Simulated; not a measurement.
**LiBr+ (doublet): PBE, r2SCAN, PBE0 over a scan of the distance Br1–Li2, cc-pVDZ**

How well do these functionals follow the top wave-function level for LiBr+ (doublet) over a scan of the distance Br1–Li2?

Program: an electronic-structure code, Gaussian basis. Level of theory: cc-pVDZ, all electrons in the functionals. These are calculated values, not measurements.

To be run: PBE, r2SCAN, PBE0, at 2.045 Å; 2.257 Å; 2.512 Å; 2.737 Å; 3.009 Å; 3.463 Å; 4.070 Å; 4.597 Å; 5.634 Å; 6.806 Å; 8.570 Å.

67 further runs of the same task are left out: 52 for a known fault of the program, 10 that didn't finish, 5 set aside as unsound or not needed.

## (1) What is computed

The geometry derives from a PBE0/def2-TZVP stationary point (not a proven minimum). One bond is set to the value named and the two fragments are kept rigid. No spin-orbit coupling is included. The filled d shell of Br may be among the frozen orbitals whatever the setting's name suggests; the logs give the count.

2 atoms, charge 1, spin multiplicity 2.

Atoms are counted from 1 here; the program's logs count them from 0.

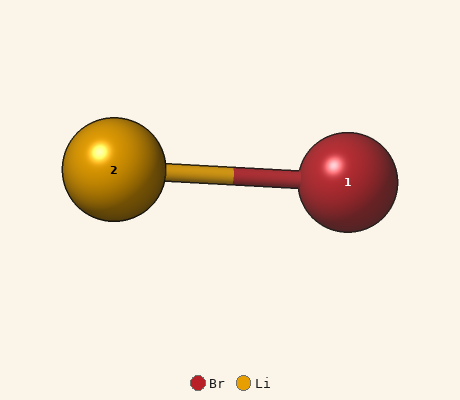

The structure; bromine red, lithium amber; atoms are numbered from 1 in the order of the file.

No dispersion term is added.

The geometry shown and the zero of energy belong to the point 2.512 Å. The yardstick, FCI, and other wave-function levels (R restricted, U unrestricted, valence and pair active spaces) come from earlier runs.

## (2) PBE, 2.045 Å

in.yaml reads:

```yaml
crystal:
  periodic: [false, false, false]
  atoms:
    - {symbol: Br, position_ang: [0.000000, 0.000000, 0.000000]}
    - {symbol: Li, position_ang: [0.000000, 0.000000, 2.045000]}
basis:
  gaussian: {orbitals: cc-pVDZ}
total_charge: 1
magnetization: {spin_polarized: true, initial_magnetization: 1}
hamiltonian: {xc: {name: PBE}}
output: {orbitals: {seedname: orbitals}}
```

Run with:

```console
$ dft run in.yaml --threads 1 --pin off --events-out ev --progress --plain --max-ram 2393MiB
```

The program printed (excerpt; [...] marks lines left out):

```text
Functional definition: PBE
  name "PBE"
  cite "Perdew, Burke & Ernzerhof, Phys. Rev. Lett. 77, 3865 (1996) doi:10.1103/PhysRevLett.77.3865"
  parent pbe
[...]
485 factors; their error is unknown
[...]
mean field -70231.14890834 eV, -2580.9471179990 hartree, gradient 3.9e-7 eV, S^2 0.751326; 6 other end points of the search recorded, 0 dependent functions left out
reference -70231.14899727 eV, -2580.9471212670 hartree; 19, 18 occupied and 22, 23 virtual orbitals, 485 factors
Total energy: -70231.14899727 eV, -2580.9471212670 hartree
```

It took 3.3 s on 1 thread of Arm Neoverse V1, shared host.

From the report: ⟨S²⟩ of the determinant 0.751 (pure doublet: 0.75).

## (3) PBE, 2.257 Å

Changes to in.yaml since step 2:

```diff
@@ -4,3 +4,3 @@
     - {symbol: Br, position_ang: [0.000000, 0.000000, 0.000000]}
-    - {symbol: Li, position_ang: [0.000000, 0.000000, 2.045000]}
+    - {symbol: Li, position_ang: [0.000000, 0.000000, 2.257000]}
 basis:
```

Same command.

The program printed (excerpt; [...] marks lines left out):

```text
Functional definition: PBE
  name "PBE"
  cite "Perdew, Burke & Ernzerhof, Phys. Rev. Lett. 77, 3865 (1996) doi:10.1103/PhysRevLett.77.3865"
  parent pbe
[...]
485 factors; their error is unknown
[...]
mean field -70231.63395722 eV, -2580.9649432167 hartree, gradient 1.3e-6 eV, S^2 0.751371; 7 other end points of the search recorded, 0 dependent functions left out
reference -70231.63404309 eV, -2580.9649463723 hartree; 19, 18 occupied and 22, 23 virtual orbitals, 485 factors
Total energy: -70231.63404309 eV, -2580.9649463723 hartree
```

Run time: 3.3 s. Hardware: 1 thread of Arm Neoverse V1, shared host.

From the report: ⟨S²⟩ of the determinant 0.751 (pure doublet: 0.75).

## (4) PBE, 2.512 Å

Changes to in.yaml since step 3:

```diff
@@ -4,3 +4,3 @@
     - {symbol: Br, position_ang: [0.000000, 0.000000, 0.000000]}
-    - {symbol: Li, position_ang: [0.000000, 0.000000, 2.257000]}
+    - {symbol: Li, position_ang: [0.000000, 0.000000, 2.512400]}
 basis:
```

Launched as before.

The program printed (excerpt; [...] marks lines left out):

```text
Functional definition: PBE
  name "PBE"
  cite "Perdew, Burke & Ernzerhof, Phys. Rev. Lett. 77, 3865 (1996) doi:10.1103/PhysRevLett.77.3865"
  parent pbe
[...]
485 factors; their error is unknown
[...]
mean field -70231.81545216 eV, -2580.9716130325 hartree, gradient 6.0e-6 eV, S^2 0.751433; 7 other end points of the search recorded, 0 dependent functions left out
reference -70231.81553066 eV, -2580.9716159172 hartree; 19, 18 occupied and 22, 23 virtual orbitals, 485 factors
Total energy: -70231.81553066 eV, -2580.9716159172 hartree
```

Run time: 3.3 s. Hardware: 1 thread of Arm Neoverse V1, shared host.

From the report: ⟨S²⟩ of the determinant 0.751 (pure doublet: 0.75).

## (5) PBE, 2.737 Å

Changes to in.yaml since step 4:

```diff
@@ -4,3 +4,3 @@
     - {symbol: Br, position_ang: [0.000000, 0.000000, 0.000000]}
-    - {symbol: Li, position_ang: [0.000000, 0.000000, 2.512400]}
+    - {symbol: Li, position_ang: [0.000000, 0.000000, 2.737000]}
 basis:
```

Launched as before.

The program printed (excerpt; [...] marks lines left out):

```text
Functional definition: PBE
  name "PBE"
  cite "Perdew, Burke & Ernzerhof, Phys. Rev. Lett. 77, 3865 (1996) doi:10.1103/PhysRevLett.77.3865"
  parent pbe
[...]
485 factors; their error is unknown
[...]
mean field -70231.81106783 eV, -2580.9714519115 hartree, gradient 5.4e-6 eV, S^2 0.751488; 7 other end points of the search recorded, 0 dependent functions left out
reference -70231.81113798 eV, -2580.9714544893 hartree; 19, 18 occupied and 22, 23 virtual orbitals, 485 factors
Total energy: -70231.81113798 eV, -2580.9714544893 hartree
```

Run time: 3.2 s. Hardware: 1 thread of Arm Neoverse V1, shared host.

From the report: ⟨S²⟩ of the determinant 0.751 (pure doublet: 0.75).

From 2.512 Å: +0.4 kJ/mol.

## (6) PBE, 3.009 Å

Changes to in.yaml since step 5:

```diff
@@ -4,3 +4,3 @@
     - {symbol: Br, position_ang: [0.000000, 0.000000, 0.000000]}
-    - {symbol: Li, position_ang: [0.000000, 0.000000, 2.737000]}
+    - {symbol: Li, position_ang: [0.000000, 0.000000, 3.009000]}
 basis:
```

The command is unchanged.

The program printed (excerpt; [...] marks lines left out):

```text
Functional definition: PBE
  name "PBE"
  cite "Perdew, Burke & Ernzerhof, Phys. Rev. Lett. 77, 3865 (1996) doi:10.1103/PhysRevLett.77.3865"
  parent pbe
[...]
485 factors; their error is unknown
[...]
mean field -70231.72957140 eV, -2580.9684569729 hartree, gradient 1.4e-6 eV, S^2 0.751545; 8 other end points of the search recorded, 0 dependent functions left out
reference -70231.72963542 eV, -2580.9684593254 hartree; 19, 18 occupied and 22, 23 virtual orbitals, 485 factors
Total energy: -70231.72963542 eV, -2580.9684593254 hartree
```

It took 3.3 s on 1 thread of Arm Neoverse V1, shared host.

From the report: ⟨S²⟩ of the determinant 0.752 (pure doublet: 0.75).

From 2.512 Å: +8.3 kJ/mol.

## (7) PBE, 3.463 Å

Changes to in.yaml since step 6:

```diff
@@ -4,3 +4,3 @@
     - {symbol: Br, position_ang: [0.000000, 0.000000, 0.000000]}
-    - {symbol: Li, position_ang: [0.000000, 0.000000, 3.009000]}
+    - {symbol: Li, position_ang: [0.000000, 0.000000, 3.463000]}
 basis:
```

Same command.

The program printed (excerpt; [...] marks lines left out):

```text
Functional definition: PBE
  name "PBE"
  cite "Perdew, Burke & Ernzerhof, Phys. Rev. Lett. 77, 3865 (1996) doi:10.1103/PhysRevLett.77.3865"
  parent pbe
[...]
485 factors; their error is unknown
[...]
mean field -70231.56435422 eV, -2580.9623853535 hartree, gradient 8.4e-7 eV, S^2 0.751575; 7 other end points of the search recorded, 0 dependent functions left out
reference -70231.56441790 eV, -2580.9623876936 hartree; 19, 18 occupied and 22, 23 virtual orbitals, 485 factors
Total energy: -70231.56441790 eV, -2580.9623876936 hartree
```

Run time: 3.3 s. Hardware: 1 thread of Arm Neoverse V1, shared host.

From the report: ⟨S²⟩ of the determinant 0.752 (pure doublet: 0.75).

From 2.512 Å: +24.2 kJ/mol.

## (8) PBE, 4.070 Å

Changes to in.yaml since step 7:

```diff
@@ -4,3 +4,3 @@
     - {symbol: Br, position_ang: [0.000000, 0.000000, 0.000000]}
-    - {symbol: Li, position_ang: [0.000000, 0.000000, 3.463000]}
+    - {symbol: Li, position_ang: [0.000000, 0.000000, 4.070000]}
 basis:
```

Same command.

The program printed (excerpt; [...] marks lines left out):

```text
Functional definition: PBE
  name "PBE"
  cite "Perdew, Burke & Ernzerhof, Phys. Rev. Lett. 77, 3865 (1996) doi:10.1103/PhysRevLett.77.3865"
  parent pbe
[...]
485 factors; their error is unknown
[...]
mean field -70231.39901406 eV, -2580.9563092147 hartree, gradient 3.3e-6 eV, S^2 0.751483; 7 other end points of the search recorded, 0 dependent functions left out
reference -70231.39908379 eV, -2580.9563117771 hartree; 19, 18 occupied and 22, 23 virtual orbitals, 485 factors
Total energy: -70231.39908379 eV, -2580.9563117771 hartree
```

Run time: 3.2 s. Hardware: 1 thread of Arm Neoverse V1, shared host.

From the report: ⟨S²⟩ of the determinant 0.751 (pure doublet: 0.75).

From 2.512 Å: +40.2 kJ/mol.

## (9) PBE, 4.597 Å

Changes to in.yaml since step 8:

```diff
@@ -4,3 +4,3 @@
     - {symbol: Br, position_ang: [0.000000, 0.000000, 0.000000]}
-    - {symbol: Li, position_ang: [0.000000, 0.000000, 4.070000]}
+    - {symbol: Li, position_ang: [0.000000, 0.000000, 4.597000]}
 basis:
```

Launched as before.

The program printed (excerpt; [...] marks lines left out):

```text
Functional definition: PBE
  name "PBE"
  cite "Perdew, Burke & Ernzerhof, Phys. Rev. Lett. 77, 3865 (1996) doi:10.1103/PhysRevLett.77.3865"
  parent pbe
[...]
485 factors; their error is unknown
[...]
mean field -70231.31301519 eV, -2580.9531488145 hartree, gradient 5.6e-6 eV, S^2 0.751375; 7 other end points of the search recorded, 0 dependent functions left out
reference -70231.31309310 eV, -2580.9531516777 hartree; 19, 18 occupied and 22, 23 virtual orbitals, 485 factors
Total energy: -70231.31309310 eV, -2580.9531516777 hartree
```

It took 3.2 s on 1 thread of Arm Neoverse V1, shared host.

From the report: ⟨S²⟩ of the determinant 0.751 (pure doublet: 0.75).

From 2.512 Å: +48.5 kJ/mol.

## (10) PBE, 5.634 Å

Changes to in.yaml since step 9:

```diff
@@ -4,3 +4,3 @@
     - {symbol: Br, position_ang: [0.000000, 0.000000, 0.000000]}
-    - {symbol: Li, position_ang: [0.000000, 0.000000, 4.597000]}
+    - {symbol: Li, position_ang: [0.000000, 0.000000, 5.634000]}
 basis:
```

Launched as before.

The program printed (excerpt; [...] marks lines left out):

```text
Functional definition: PBE
  name "PBE"
  cite "Perdew, Burke & Ernzerhof, Phys. Rev. Lett. 77, 3865 (1996) doi:10.1103/PhysRevLett.77.3865"
  parent pbe
[...]
485 factors; their error is unknown
[...]
mean field -70231.23559734 eV, -2580.9503037610 hartree, gradient 1.8e-6 eV, S^2 0.751252; 7 other end points of the search recorded, 0 dependent functions left out
reference -70231.23568600 eV, -2580.9503070193 hartree; 19, 18 occupied and 22, 23 virtual orbitals, 485 factors
Total energy: -70231.23568600 eV, -2580.9503070193 hartree
```

Wall time 4.1 s (1 thread of Arm Neoverse V1, shared host).

From the report: ⟨S²⟩ of the determinant 0.751 (pure doublet: 0.75).

From 2.512 Å: +55.9 kJ/mol.

## (11) PBE, 6.806 Å

Changes to in.yaml since step 10:

```diff
@@ -4,3 +4,3 @@
     - {symbol: Br, position_ang: [0.000000, 0.000000, 0.000000]}
-    - {symbol: Li, position_ang: [0.000000, 0.000000, 5.634000]}
+    - {symbol: Li, position_ang: [0.000000, 0.000000, 6.806000]}
 basis:
```

Launched as before.

The program printed (excerpt; [...] marks lines left out):

```text
Functional definition: PBE
  name "PBE"
  cite "Perdew, Burke & Ernzerhof, Phys. Rev. Lett. 77, 3865 (1996) doi:10.1103/PhysRevLett.77.3865"
  parent pbe
[...]
485 factors; their error is unknown
[...]
mean field -70231.20468624 eV, -2580.9491677990 hartree, gradient 1.3e-6 eV, S^2 0.751215; 8 other end points of the search recorded, 0 dependent functions left out
reference -70231.20477369 eV, -2580.9491710129 hartree; 19, 18 occupied and 22, 23 virtual orbitals, 485 factors
Total energy: -70231.20477369 eV, -2580.9491710129 hartree
```

Run time: 4.7 s. Hardware: 1 thread of Arm Neoverse V1, shared host.

From the report: ⟨S²⟩ of the determinant 0.751 (pure doublet: 0.75).

From 2.512 Å: +58.9 kJ/mol.

## (12) PBE, 8.570 Å

Changes to in.yaml since step 11:

```diff
@@ -4,3 +4,3 @@
     - {symbol: Br, position_ang: [0.000000, 0.000000, 0.000000]}
-    - {symbol: Li, position_ang: [0.000000, 0.000000, 6.806000]}
+    - {symbol: Li, position_ang: [0.000000, 0.000000, 8.570000]}
 basis:
```

The command is unchanged.

The program printed (excerpt; [...] marks lines left out):

```text
Functional definition: PBE
  name "PBE"
  cite "Perdew, Burke & Ernzerhof, Phys. Rev. Lett. 77, 3865 (1996) doi:10.1103/PhysRevLett.77.3865"
  parent pbe
[...]
485 factors; their error is unknown
[...]
mean field -70231.18836826 eV, -2580.9485681244 hartree, gradient 5.1e-6 eV, S^2 0.751203; 7 other end points of the search recorded, 0 dependent functions left out
reference -70231.18840677 eV, -2580.9485695396 hartree; 19, 18 occupied and 22, 23 virtual orbitals, 485 factors
Total energy: -70231.18840677 eV, -2580.9485695396 hartree
```

Run time: 4.1 s. Hardware: 1 thread of Arm Neoverse V1, shared host.

From the report: ⟨S²⟩ of the determinant 0.751 (pure doublet: 0.75).

From 2.512 Å: +60.5 kJ/mol.

## (13) r2SCAN, 2.045 Å

in.yaml reads:

```yaml
crystal:
  periodic: [false, false, false]
  atoms:
    - {symbol: Br, position_ang: [0.000000, 0.000000, 0.000000]}
    - {symbol: Li, position_ang: [0.000000, 0.000000, 2.045000]}
basis:
  gaussian: {orbitals: cc-pVDZ}
total_charge: 1
magnetization: {spin_polarized: true, initial_magnetization: 1}
hamiltonian: {xc: {name: r2SCAN}}
output: {forces: true}
```

Launched as before.

The program printed (excerpt; [...] marks lines left out):

```text
Functional definition: r2SCAN
  name "r2SCAN"
  cite "Furness, Kaplan, Ning, Perdew & Sun, J. Phys. Chem. Lett. 11, 8208 (2020) doi:10.1021/acs.jpclett.0c02405"
  cite "Furness, Kaplan, Ning, Perdew & Sun, J. Phys. Chem. Lett. 11, 9248 (2020) doi:10.1021/acs.jpclett.0c03077"
  parent r2scan
[...]
485 factors; their error is unknown
[...]
mean field -70241.84733974 eV, -2581.3402781013 hartree, gradient 3.3e-5 eV, S^2 0.752684; 7 other end points of the search recorded, 0 dependent functions left out
[...]
reference -70241.84738517 eV, -2581.3402797710 hartree; 19, 18 occupied and 22, 23 virtual orbitals, 485 factors
Total energy: -70241.84738517 eV, -2581.3402797710 hartree
Atom 0 at     0.000000     0.000000     0.000000 Å, force    -0.000000    -0.000000    -3.539249 eV/Å
Atom 1 at     0.000000     0.000000     2.045000 Å, force     0.000000     0.000000     3.539249 eV/Å
Dipole moment:     0.000000     0.000000     1.489768 e Å
```

It took 10 s on 1 thread of Arm Neoverse V1, shared host.

From the report: ⟨S²⟩ of the determinant 0.753 (pure doublet: 0.75).

## (14) r2SCAN, 2.257 Å

Changes to in.yaml since step 13:

```diff
@@ -4,3 +4,3 @@
     - {symbol: Br, position_ang: [0.000000, 0.000000, 0.000000]}
-    - {symbol: Li, position_ang: [0.000000, 0.000000, 2.045000]}
+    - {symbol: Li, position_ang: [0.000000, 0.000000, 2.257000]}
 basis:
```

The command is unchanged.

The program printed (excerpt; [...] marks lines left out):

```text
Functional definition: r2SCAN
  name "r2SCAN"
  cite "Furness, Kaplan, Ning, Perdew & Sun, J. Phys. Chem. Lett. 11, 8208 (2020) doi:10.1021/acs.jpclett.0c02405"
  cite "Furness, Kaplan, Ning, Perdew & Sun, J. Phys. Chem. Lett. 11, 9248 (2020) doi:10.1021/acs.jpclett.0c03077"
  parent r2scan
[...]
485 factors; their error is unknown
[...]
mean field -70242.34723245 eV, -2581.3586488197 hartree, gradient 2.0e-5 eV, S^2 0.752755; 7 other end points of the search recorded, 0 dependent functions left out
[...]
reference -70242.34726913 eV, -2581.3586501677 hartree; 19, 18 occupied and 22, 23 virtual orbitals, 485 factors
Total energy: -70242.34726913 eV, -2581.3586501677 hartree
Atom 0 at     0.000000     0.000000     0.000000 Å, force    -0.000000    -0.000000    -1.428692 eV/Å
Atom 1 at     0.000000     0.000000     2.257000 Å, force     0.000000    -0.000000     1.428692 eV/Å
Dipole moment:     0.000000    -0.000000     1.671565 e Å
```

It took 9.5 s on 1 thread of Arm Neoverse V1, shared host.

From the report: ⟨S²⟩ of the determinant 0.753 (pure doublet: 0.75).

## (15) r2SCAN, 2.512 Å

in.yaml reads:

```yaml
crystal:
  periodic: [false, false, false]
  atoms:
    - {symbol: Br, position_ang: [0.000000, 0.000000, 0.000000]}
    - {symbol: Li, position_ang: [0.000000, 0.000000, 2.512400]}
basis:
  gaussian: {orbitals: cc-pVDZ}
total_charge: 1
magnetization: {spin_polarized: true, initial_magnetization: 1}
hamiltonian: {xc: {name: r2SCAN}}
```

Launched as before.

The program printed (excerpt; [...] marks lines left out):

```text
Functional definition: r2SCAN
  name "r2SCAN"
  cite "Furness, Kaplan, Ning, Perdew & Sun, J. Phys. Chem. Lett. 11, 8208 (2020) doi:10.1021/acs.jpclett.0c02405"
  cite "Furness, Kaplan, Ning, Perdew & Sun, J. Phys. Chem. Lett. 11, 9248 (2020) doi:10.1021/acs.jpclett.0c03077"
  parent r2scan
[...]
485 factors; their error is unknown
[...]
mean field -70242.54280381 eV, -2581.3658359345 hartree, gradient 2.7e-5 eV, S^2 0.752848; 8 other end points of the search recorded, 0 dependent functions left out
reference -70242.54283167 eV, -2581.3658369582 hartree; 19, 18 occupied and 22, 23 virtual orbitals, 485 factors
Total energy: -70242.54283167 eV, -2581.3658369582 hartree
```

Run time: 9.5 s. Hardware: 1 thread of Arm Neoverse V1, shared host.

From the report: ⟨S²⟩ of the determinant 0.753 (pure doublet: 0.75).

## (16) r2SCAN, 2.737 Å

Changes to in.yaml since step 15:

```diff
@@ -4,3 +4,3 @@
     - {symbol: Br, position_ang: [0.000000, 0.000000, 0.000000]}
-    - {symbol: Li, position_ang: [0.000000, 0.000000, 2.512400]}
+    - {symbol: Li, position_ang: [0.000000, 0.000000, 2.737000]}
 basis:
```

Launched as before.

The program printed (excerpt; [...] marks lines left out):

```text
Functional definition: r2SCAN
  name "r2SCAN"
  cite "Furness, Kaplan, Ning, Perdew & Sun, J. Phys. Chem. Lett. 11, 8208 (2020) doi:10.1021/acs.jpclett.0c02405"
  cite "Furness, Kaplan, Ning, Perdew & Sun, J. Phys. Chem. Lett. 11, 9248 (2020) doi:10.1021/acs.jpclett.0c03077"
  parent r2scan
[...]
485 factors; their error is unknown
[...]
mean field -70242.55063889 eV, -2581.3661238682 hartree, gradient 1.7e-5 eV, S^2 0.752922; 8 other end points of the search recorded, 0 dependent functions left out
reference -70242.55066136 eV, -2581.3661246943 hartree; 19, 18 occupied and 22, 23 virtual orbitals, 485 factors
Total energy: -70242.55066136 eV, -2581.3661246943 hartree
```

It took 9.5 s on 1 thread of Arm Neoverse V1, shared host.

From the report: ⟨S²⟩ of the determinant 0.753 (pure doublet: 0.75).

From 2.512 Å: -0.8 kJ/mol.

## (17) r2SCAN, 3.009 Å

in.yaml reads:

```yaml
crystal:
  periodic: [false, false, false]
  atoms:
    - {symbol: Br, position_ang: [0.000000, 0.000000, 0.000000]}
    - {symbol: Li, position_ang: [0.000000, 0.000000, 3.009000]}
basis:
  gaussian: {orbitals: cc-pVDZ}
total_charge: 1
magnetization: {spin_polarized: true, initial_magnetization: 1}
hamiltonian: {xc: {name: r2SCAN}}
output: {forces: true}
```

Launched as before.

The program printed (excerpt; [...] marks lines left out):

```text
Functional definition: r2SCAN
  name "r2SCAN"
  cite "Furness, Kaplan, Ning, Perdew & Sun, J. Phys. Chem. Lett. 11, 8208 (2020) doi:10.1021/acs.jpclett.0c02405"
  cite "Furness, Kaplan, Ning, Perdew & Sun, J. Phys. Chem. Lett. 11, 9248 (2020) doi:10.1021/acs.jpclett.0c03077"
  parent r2scan
[...]
485 factors; their error is unknown
[...]
mean field -70242.48370809 eV, -2581.3636642067 hartree, gradient 1.7e-6 eV, S^2 0.752984; 8 other end points of the search recorded, 0 dependent functions left out
[...]
reference -70242.48372887 eV, -2581.3636649706 hartree; 19, 18 occupied and 22, 23 virtual orbitals, 485 factors
Total energy: -70242.48372887 eV, -2581.3636649706 hartree
Atom 0 at     0.000000     0.000000     0.000000 Å, force     0.000000    -0.000000     0.309081 eV/Å
Atom 1 at     0.000000     0.000000     3.009000 Å, force     0.000000    -0.000000    -0.309081 eV/Å
Dipole moment:    -0.000000     0.000000     2.417795 e Å
```

Run time: 9.5 s. Hardware: 1 thread of Arm Neoverse V1, shared host.

From the report: ⟨S²⟩ of the determinant 0.753 (pure doublet: 0.75).

From 2.512 Å: +5.7 kJ/mol.

## (18) r2SCAN, 3.463 Å

Changes to in.yaml since step 17:

```diff
@@ -4,3 +4,3 @@
     - {symbol: Br, position_ang: [0.000000, 0.000000, 0.000000]}
-    - {symbol: Li, position_ang: [0.000000, 0.000000, 3.009000]}
+    - {symbol: Li, position_ang: [0.000000, 0.000000, 3.463000]}
 basis:
```

Same command.

The program printed (excerpt; [...] marks lines left out):

```text
Functional definition: r2SCAN
  name "r2SCAN"
  cite "Furness, Kaplan, Ning, Perdew & Sun, J. Phys. Chem. Lett. 11, 8208 (2020) doi:10.1021/acs.jpclett.0c02405"
  cite "Furness, Kaplan, Ning, Perdew & Sun, J. Phys. Chem. Lett. 11, 9248 (2020) doi:10.1021/acs.jpclett.0c03077"
  parent r2scan
[...]
485 factors; their error is unknown
[...]
mean field -70242.34032639 eV, -2581.3583950264 hartree, gradient 1.4e-5 eV, S^2 0.752969; 8 other end points of the search recorded, 0 dependent functions left out
[...]
reference -70242.34035056 eV, -2581.3583959147 hartree; 19, 18 occupied and 22, 23 virtual orbitals, 485 factors
Total energy: -70242.34035056 eV, -2581.3583959147 hartree
Atom 0 at     0.000000     0.000000     0.000000 Å, force     0.000000     0.000000     0.292820 eV/Å
Atom 1 at     0.000000     0.000000     3.463000 Å, force    -0.000000    -0.000000    -0.292820 eV/Å
Dipole moment:    -0.000000    -0.000000     2.908463 e Å
```

It took 9 s on 1 thread of Arm Neoverse V1, shared host.

From the report: ⟨S²⟩ of the determinant 0.753 (pure doublet: 0.75).

From 2.512 Å: +19.5 kJ/mol.

(Part 1 of 3 ends here.)
